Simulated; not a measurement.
# Geometry relaxation, with input and output: Si8BrO16 (part 3 of 4)

The same run, continued: Si8BrO16 (slab, 25 atoms in the cell); DFT LDA, scalar-relativistic, plane waves, PAW, PAW set soft_1, spin-polarised; cutoff 420 eV, 2×3×1 k-mesh, Fermi–Dirac smearing of 0.02 eV, collinear spins. The structure derives from an entry of the Crystallography Open Database. The input holds or restrains some coordinates. It belongs to a series of runs on one base structure; here: end point B relaxed.

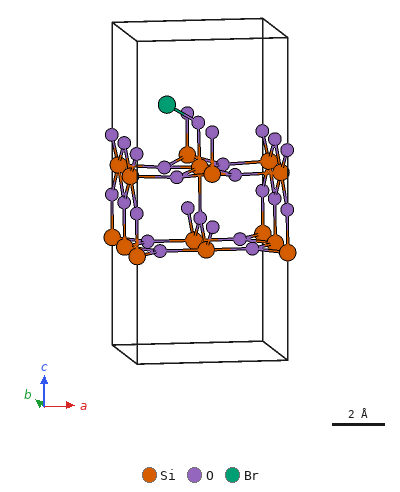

The geometry at step 5 of the log (ball-and-stick view of the cell of the calculation, with the vacuum cut short, seen slightly off an axis).

## Output, continued
```
--- Relaxed structure (16 steps of the walk, 15 accepted, 0 SCFs on fresh bases) ---
  F+E_penalty+E_count = -16458.60771423 eV   max|allowed force component| = 2.970e-2 eV/Å
  atoms:
    - { symbol: Si, position: [0.0, 0.0, 0.05627825999999999] }
    - { symbol: Si, position: [0.50000001, 0.25, 0.05627825999999999] }
    - { symbol: O, position: [-0.001761458153418657, -0.0002783387706135781, 0.15279063903347465] }
    - { symbol: O, position: [0.1933, 0.25, 0.05627825999999999] }
    - { symbol: O, position: [0.5009278860827779, -0.000490360423423448, 0.1160195095265141] }
    - { symbol: O, position: [0.80670002, 0.25, 0.05627825999999999] }
    - { symbol: Si, position: [0.49960566909884285, -0.0010070799300414578, 0.22580418436920624] }
    - { symbol: Si, position: [-0.0038088878959375654, 0.25002395990605963, 0.2254772426178965] }
    - { symbol: O, position: [0.5088885384460571, -0.004001178786100531, 0.3259579406435788] }
    - { symbol: O, position: [0.6900991339576369, 0.24999764210922573, 0.21880252416490992] }
    - { symbol: O, position: [0.0031278621654851828, 0.0014123331375517384, 0.2827134552079141] }
    - { symbol: O, position: [0.3099463928545235, 0.24995899335861135, 0.21845096023356575] }
    - { symbol: Si, position: [0.0, 0.5, 0.05627825999999999] }
    - { symbol: Si, position: [0.50000001, 0.7500000000000001, 0.05627825999999999] }
    - { symbol: O, position: [-0.0016864379421238983, 0.5003098810717986, 0.15278411945408624] }
    - { symbol: O, position: [0.1933, 0.7500000000000001, 0.05627825999999999] }
    - { symbol: O, position: [0.5009208066551374, 0.500462365489225, 0.1160531524313066] }
    - { symbol: O, position: [0.80670002, 0.7500000000000001, 0.05627825999999999] }
    - { symbol: Si, position: [0.49958579670413544, 0.5010078387033972, 0.22574569023848404] }
    - { symbol: Si, position: [0.002408032105747421, 0.7500517260704014, 0.22701296087226966] }
    - { symbol: O, position: [0.5089964512030534, 0.504176191318214, 0.32590637471137385] }
    - { symbol: O, position: [0.6894433870581995, 0.7500306659191369, 0.22215505383663875] }
    - { symbol: O, position: [0.0031142509885566856, 0.49866335284462177, 0.2827006037035076] }
    - { symbol: O, position: [0.30927955637662324, 0.7500381798427316, 0.21820774746448574] }
    - { symbol: Br, position: [0.3737377827011835, 0.2501837884336364, 0.3670329403226871] }
```

## Trajectory as extended XYZ (Å, eV, eV/Å), 16 frames, from step=1 to step=16
```
25
Lattice="5.9116 0.0000 0.0000 0.0000 5.3356 0.0000 0.0000 0.0000 17.7689" Properties=species:S:1:pos:R:3:forces:R:3 step=1 energy=-16453.20700
Si    0.0000    0.0000    1.0000   -0.0035  -0.0061   5.1150
Si    2.9558    1.3339    1.0000    0.0121  -0.0034  -0.3375
O     0.0000    0.0000    2.8131   -0.0242  -0.0162  -3.0488
O     1.1427    1.3339    1.0000   -1.7478   0.0947  -1.6582
O     2.9558    0.0000    2.1427    0.0188  -0.0150  -0.7593
O     4.7689    1.3339    1.0000    1.7426   0.0789  -1.6754
Si    2.9558    0.0000    3.9558   -0.0909   0.0865   3.7409
Si    0.0000    1.3339    3.9558   -0.5179  -2.7297   1.6245
O     2.9558    0.0000    5.7689   -0.0730   0.0630  -0.9712
O     4.0985    1.3339    3.9558    0.4247   0.4157  -1.0968
O     0.0000    0.0000    5.0985   -0.5472  -0.3990  -2.4070
O     1.8131    1.3339    3.9558   -0.4236   0.2938  -1.5184
Si    0.0000    2.6678    1.0000   -0.0117   0.0144   4.6978
Si    2.9558    4.0017    1.0000   -0.0079   0.0030  -0.3485
O     0.0000    2.6678    2.8131   -0.0750   0.0645  -1.4657
O     1.1427    4.0017    1.0000   -1.7463  -0.0847  -1.6712
O     2.9558    2.6678    2.1427   -0.0060   0.0120  -0.9139
O     4.7689    4.0017    1.0000    1.7387  -0.0804  -1.6751
Si    2.9558    2.6678    3.9558   -0.0615  -0.0765   3.1577
Si    0.0000    4.0017    3.9558    0.4346   2.9542   2.5901
O     2.9558    2.6678    5.7689   -0.1717   0.1618  -0.8733
O     4.0985    4.0017    3.9558    0.5375  -0.6658  -0.7890
O     0.0000    2.6678    5.0985   -0.2917  -1.1961   0.3351
O     1.8131    4.0017    3.9558   -0.4142  -0.3290  -1.1143
Br    0.9853    1.7785    6.4789    1.3050   1.3594   1.0606
25
Lattice="5.9116 0.0000 0.0000 0.0000 5.3356 0.0000 0.0000 0.0000 17.7689" Properties=species:S:1:pos:R:3:forces:R:3 step=2 energy=-16454.05965
Si    0.0000    0.0000    1.0000   -0.0228  -0.0502   5.0345
Si    2.9558    1.3339    1.0000    0.0128  -0.0657   0.0090
O    -0.0082   -0.0130    2.7739    0.0043   0.1059  -2.3317
O     1.1427    1.3339    1.0000   -1.6826   0.0930  -1.8193
O     2.9581   -0.0014    2.1446    0.0235  -0.0617  -1.0541
O     4.7689    1.3339    1.0000    1.6681   0.0996  -1.8586
Si    2.9519   -0.0021    3.9794   -0.1633   0.0731   3.2343
Si   -0.0091    1.3071    3.9428   -0.2436  -2.0629   1.6929
O     2.9358    0.0174    5.7680    0.1366  -0.0810  -1.0961
O     4.0962    1.3342    3.9243    0.2849   0.3385  -0.6672
O    -0.0227   -0.0050    5.0667    0.0084  -0.1776  -1.7639
O     1.8030    1.3323    3.9089   -0.1747   0.3053  -0.7476
Si    0.0000    2.6678    1.0000   -0.0277   0.0283   4.8952
Si    2.9558    4.0017    1.0000    0.0014   0.0509  -0.0066
O    -0.0042    2.6637    2.8032   -0.0947   0.0469  -1.1787
O     1.1427    4.0017    1.0000   -1.6606  -0.1253  -1.8602
O     2.9535    2.6676    2.1384    0.0353   0.0394  -1.1420
O     4.7689    4.0017    1.0000    1.6439  -0.1454  -1.8943
Si    2.9517    2.6660    3.9691   -0.0613  -0.0950   2.2721
Si   -0.0006    4.0073    3.9595    0.3087   2.2587   2.1784
O     2.9877    2.7128    5.7583   -0.8846  -0.1359  -0.5518
O     4.1013    3.9922    3.9413    0.2902  -0.5506  -0.5655
O     0.0077    2.6422    5.0969   -0.2923  -0.4318   0.1513
O     1.8067    3.9975    3.9271   -0.2911  -0.2874  -0.7552
Br    1.0865    1.9370    6.5461    1.1794   0.8300  -0.1767
25
Lattice="5.9116 0.0000 0.0000 0.0000 5.3356 0.0000 0.0000 0.0000 17.7689" Properties=species:S:1:pos:R:3:forces:R:3 step=3 energy=-16455.18034
Si    0.0000    0.0000    1.0000   -0.0432  -0.0742   4.6675
Si    2.9558    1.3339    1.0000    0.0310  -0.2112   0.2972
O    -0.0130   -0.0195    2.7054   -0.0374   0.1624  -0.2662
O     1.1427    1.3339    1.0000   -1.5914   0.1025  -2.1554
O     2.9598   -0.0048    2.1288    0.0284  -0.0484  -0.9606
O     4.7689    1.3339    1.0000    1.5801   0.1113  -2.2459
Si    2.9464   -0.0081    4.0464   -0.1088   0.0810   1.8569
Si   -0.0197    1.2665    3.9421   -0.2125   0.1473   0.3361
O     2.9429    0.0127    5.7372   -0.0805  -0.0287  -0.3965
O     4.0945    1.3341    3.9036    0.1236   0.3451  -0.3889
O    -0.0240   -0.0074    5.0112    0.1416  -0.0578  -0.1663
O     1.7907    1.3336    3.8698    0.0673   0.0592  -0.1366
Si    0.0000    2.6678    1.0000   -0.0598   0.0491   5.4128
Si    2.9558    4.0017    1.0000    0.0155   0.1568   0.2573
O    -0.0153    2.6640    2.7847   -0.0144  -0.0257  -0.6563
O     1.1427    4.0017    1.0000   -1.5628  -0.1639  -2.2336
O     2.9556    2.6674    2.1116    0.0257   0.0327  -0.8573
O     4.7689    4.0017    1.0000    1.5413  -0.1857  -2.3175
Si    2.9383    2.6582    4.0093    0.0446  -0.0888   0.1495
Si    0.0024    4.0355    3.9808    0.1240  -0.2016   0.4345
O     2.9384    2.7345    5.7397   -2.2168  -0.5527   1.1687
O     4.1034    3.9759    3.9366   -0.1252  -0.4265  -0.1479
O     0.0029    2.6193    5.0972   -0.7385   0.5945  -1.0087
O     1.7943    3.9896    3.8986   -0.1512  -0.1893  -0.5187
Br    1.2268    2.0722    6.5405    3.2224   0.4120  -0.1270
25
Lattice="5.9116 0.0000 0.0000 0.0000 5.3356 0.0000 0.0000 0.0000 17.7689" Properties=species:S:1:pos:R:3:forces:R:3 step=4 energy=-16455.96246
Si    0.0000    0.0000    1.0000   -0.0685  -0.0751   4.4630
Si    2.9558    1.3339    1.0000    0.0452  -0.3118   0.6328
O    -0.0176   -0.0197    2.6714   -0.0590   0.1741   0.8281
O     1.1427    1.3339    1.0000   -1.4363   0.0903  -2.4709
O     2.9610   -0.0070    2.1085    0.0111   0.0051  -1.1215
O     4.7689    1.3339    1.0000    1.4272   0.0951  -2.6005
Si    2.9392   -0.0113    4.1009    0.0772  -0.0629   0.3916
Si   -0.0293    1.2521    3.9407   -0.1348   1.7339   0.1166
O     2.9381    0.0095    5.7246   -0.1407   0.0104   0.6733
O     4.0911    1.3409    3.8922   -0.3289   0.1441  -0.1204
O    -0.0230   -0.0057    4.9863    0.1348   0.0847   0.6028
O     1.7830    1.3364    3.8478    0.3287  -0.1375   0.1173
Si    0.0000    2.6678    1.0000   -0.0961   0.0563   5.8323
Si    2.9558    4.0017    1.0000    0.0345   0.2260   0.5764
O    -0.0232    2.6651    2.7638    0.0331  -0.0713  -0.7323
O     1.1427    4.0017    1.0000   -1.4091  -0.1570  -2.5546
O     2.9577    2.6679    2.0863   -0.0121   0.0056  -0.8467
O     4.7689    4.0017    1.0000    1.3847  -0.1748  -2.6864
Si    2.9226    2.6504    4.0364    0.4280   0.0930  -0.6591
Si    0.0017    4.0494    3.9917   -0.1577  -1.9494  -0.0848
O     2.8516    2.7257    5.7687    0.1727   0.2181   0.2213
O     4.0967    3.9603    3.9404   -0.5467  -0.1096  -0.0581
O    -0.0087    2.6233    5.0723   -0.7856   0.6167  -0.9800
O     1.7823    3.9814    3.8769    0.2918  -0.0278  -0.2369
Br    1.4152    2.1325    6.5363    0.8063  -0.4762   0.6947
25
Lattice="5.9116 0.0000 0.0000 0.0000 5.3356 0.0000 0.0000 0.0000 17.7689" Properties=species:S:1:pos:R:3:forces:R:3 step=5 energy=-16456.30009
Si    0.0000    0.0000    1.0000   -0.0747  -0.0648   4.7572
Si    2.9558    1.3339    1.0000    0.0537  -0.3049   0.4287
O    -0.0185   -0.0128    2.6774   -0.0151   0.1377   0.8096
O     1.1427    1.3339    1.0000   -1.3325   0.0589  -2.6271
O     2.9640   -0.0044    2.0708   -0.0100   0.0326  -0.7725
O     4.7689    1.3339    1.0000    1.3473   0.0602  -2.7804
Si    2.9464   -0.0062    4.1423   -0.0608   0.0196   0.4691
Si   -0.0305    1.2722    3.9547    0.0584   1.5600   0.2471
O     2.9468    0.0108    5.7721   -0.2110  -0.0061   0.3263
O     4.0929    1.3586    3.8914   -0.3623  -0.2821  -0.1737
O    -0.0209    0.0057    5.0005    0.1311  -0.0760   0.1855
O     1.8001    1.3480    3.8578    0.3254  -0.2747   0.1489
Si    0.0000    2.6678    1.0000   -0.0958   0.0528   5.8008
Si    2.9558    4.0017    1.0000    0.0395   0.2800   0.3498
O    -0.0230    2.6684    2.7384    0.0990  -0.0808  -0.3198
O     1.1427    4.0017    1.0000   -1.3183  -0.0892  -2.6939
O     2.9614    2.6703    2.0522   -0.0290  -0.0431  -0.3748
O     4.7689    4.0017    1.0000    1.3226  -0.1013  -2.8426
Si    2.9441    2.6605    4.0404    0.0344  -0.0170  -0.6601
Si    0.0017    4.0440    4.0048    0.0018  -1.5987   0.0471
O     2.9038    2.7562    5.7663    0.8532   0.5725  -0.1456
O     4.0934    3.9593    3.9346   -0.3860   0.4115  -0.0810
O    -0.0235    2.6404    5.0598   -0.4232   0.4537  -0.8391
O     1.7971    3.9806    3.8722    0.1977   0.1716  -0.1455
Br    1.5577    2.1312    6.5871   -0.1463  -0.8719   0.8842
25
Lattice="5.9116 0.0000 0.0000 0.0000 5.3356 0.0000 0.0000 0.0000 17.7689" Properties=species:S:1:pos:R:3:forces:R:3 step=6 energy=-16456.73186
Si    0.0000    0.0000    1.0000   -0.0699  -0.0366   5.7555
Si    2.9558    1.3339    1.0000    0.0458  -0.1156  -0.2370
O    -0.0173   -0.0018    2.6979    0.0056   0.0551   0.0651
O     1.1427    1.3339    1.0000   -1.4793   0.0078  -2.9240
O     2.9630    0.0004    2.0139   -0.0460  -0.0277  -0.2200
O     4.7689    1.3339    1.0000    1.4948   0.0145  -3.0617
Si    2.9391    0.0031    4.1924   -0.0675   0.0496   0.1193
Si   -0.0285    1.3064    3.9732    0.0226   0.8263   0.6114
O     2.9265    0.0107    5.8211   -0.1020   0.0783   0.4972
O     4.0798    1.3676    3.8875   -0.1384  -0.6454  -0.1920
O    -0.0142    0.0104    5.0139    0.0520   0.0416  -0.2306
O     1.8174    1.3549    3.8777    0.0777  -0.2168  -0.0470
Si    0.0000    2.6678    1.0000   -0.0744   0.0354   6.0473
Si    2.9558    4.0017    1.0000    0.0216   0.1792  -0.2845
O    -0.0190    2.6703    2.7081    0.0703  -0.0768   0.0173
O     1.1427    4.0017    1.0000   -1.4898   0.0092  -2.9454
O     2.9598    2.6703    2.0146   -0.0170  -0.0280   0.3565
O     4.7689    4.0017    1.0000    1.4918  -0.0041  -3.0664
Si    2.9574    2.6751    4.0321   -0.3513  -0.1176  -0.2368
Si    0.0026    4.0273    4.0171   -0.0239  -0.6847   0.2849
O     2.9842    2.8104    5.7568   -0.2386  -0.1268   0.7000
O     4.0765    3.9784    3.9211   -0.0966   0.6958  -0.1872
O    -0.0426    2.6633    5.0323   -0.1081   0.1022  -0.7309
O     1.8058    3.9856    3.8645    0.1048   0.3543  -0.1671
Br    1.7020    2.0505    6.6834    0.9140  -0.3703   0.0751
25
Lattice="5.9116 0.0000 0.0000 0.0000 5.3356 0.0000 0.0000 0.0000 17.7689" Properties=species:S:1:pos:R:3:forces:R:3 step=7 energy=-16457.14290
Si    0.0000    0.0000    1.0000   -0.0661  -0.0068   6.1616
Si    2.9558    1.3339    1.0000    0.0372   0.3141  -0.4400
O    -0.0177    0.0068    2.7041   -0.0010  -0.0188  -0.1619
O     1.1427    1.3339    1.0000   -1.3270  -0.0166  -3.0971
O     2.9592    0.0018    1.9667   -0.0384  -0.0399   0.0233
O     4.7689    1.3339    1.0000    1.3159  -0.0089  -3.2239
Si    2.9268    0.0097    4.2433   -0.1433   0.1039   0.2978
Si   -0.0314    1.3321    3.9946   -0.0705   0.1691   0.3211
O     2.9054    0.0145    5.8827   -0.3921   0.3225   0.7696
O     4.0604    1.3569    3.8826   -0.0503  -0.3884   0.0047
O    -0.0107    0.0145    5.0148    0.0014   0.0618  -0.1695
O     1.8214    1.3550    3.8895   -0.0822  -0.0839   0.0411
Si    0.0000    2.6678    1.0000   -0.0601   0.0122   5.9413
Si    2.9558    4.0017    1.0000    0.0025  -0.2368  -0.4410
O    -0.0183    2.6706    2.6870    0.0079  -0.0393   0.3130
O     1.1427    4.0017    1.0000   -1.3587   0.0603  -3.0861
O     2.9556    2.6689    1.9978    0.0155   0.0313   0.6087
O     4.7689    4.0017    1.0000    1.3300   0.0468  -3.1843
Si    2.9508    2.6807    4.0351   -0.3529   0.0553   0.0133
Si   -0.0006    4.0149    4.0302   -0.0831   0.0936  -0.0133
O     3.0136    2.8301    5.7817   -0.2217  -0.0181   0.3305
O     4.0565    4.0055    3.9136   -0.1120   0.5292   0.0292
O    -0.0610    2.6754    5.0013    0.1839  -0.0050  -0.1363
O     1.8057    3.9951    3.8581    0.1174   0.3358  -0.0269
Br    1.8594    1.9514    6.7501    1.3487  -1.2734  -0.8794
25
Lattice="5.9116 0.0000 0.0000 0.0000 5.3356 0.0000 0.0000 0.0000 17.7689" Properties=species:S:1:pos:R:3:forces:R:3 step=8 energy=-16457.56599
Si    0.0000    0.0000    1.0000   -0.0711   0.0089   5.9838
Si    2.9558    1.3339    1.0000    0.0374   0.6565  -0.7359
O    -0.0200    0.0127    2.7035   -0.0011  -0.0651   0.1263
O     1.1427    1.3339    1.0000   -1.2552   0.0073  -3.0410
O     2.9567    0.0032    1.9424   -0.0336  -0.0719   0.4157
O     4.7689    1.3339    1.0000    1.2258   0.0178  -3.1693
Si    2.9139    0.0216    4.2811   -0.0407   0.0259  -0.2974
Si   -0.0346    1.3466    4.0091   -0.1405  -0.2068  -0.4155
O     2.8754    0.0295    5.9348   -0.2941   0.4733   0.6547
O     4.0475    1.3550    3.8878   -0.0008  -0.3516   0.2728
O    -0.0116    0.0189    5.0109   -0.0068   0.1383   0.2082
O     1.8193    1.3579    3.9000   -0.1250   0.0124   0.1919
Si    0.0000    2.6678    1.0000   -0.0621   0.0047   5.5704
Si    2.9558    4.0017    1.0000   -0.0005  -0.4830  -0.7434
O    -0.0188    2.6724    2.6808   -0.0331  -0.0059   0.8140
O     1.1427    4.0017    1.0000   -1.2996   0.0636  -3.0173
O     2.9537    2.6709    1.9945    0.0229   0.0022   0.9913
O     4.7689    4.0017    1.0000    1.2477   0.0517  -3.1141
Si    2.9464    2.6924    4.0405   -0.2754   0.0507  -0.5390
Si   -0.0039    4.0150    4.0385   -0.1047   0.4660  -0.6740
O     3.0319    2.8388    5.7798   -0.2369  -0.2331   0.5078
O     4.0428    4.0293    3.9192   -0.0236   0.3726   0.2790
O    -0.0633    2.6833    4.9951    0.2882  -0.1175   0.4110
O     1.8044    4.0104    3.8606    0.1112   0.3055   0.2574
Br    1.9927    1.8091    6.7289    1.0714  -1.1225  -0.9375
```

The LDA relaxation behind this (25 atoms in its input) took 5.2 min on 4 threads of Arm Neoverse V1, with a peak memory of 1.2 GiB. The command was `dft run input.yaml --threads 4 --pin off --max-ram 10240MiB --backend cpu --events-out ev --progress --plain --runs-dir out`. The host was shared, so the time is rough. The program was a development build.
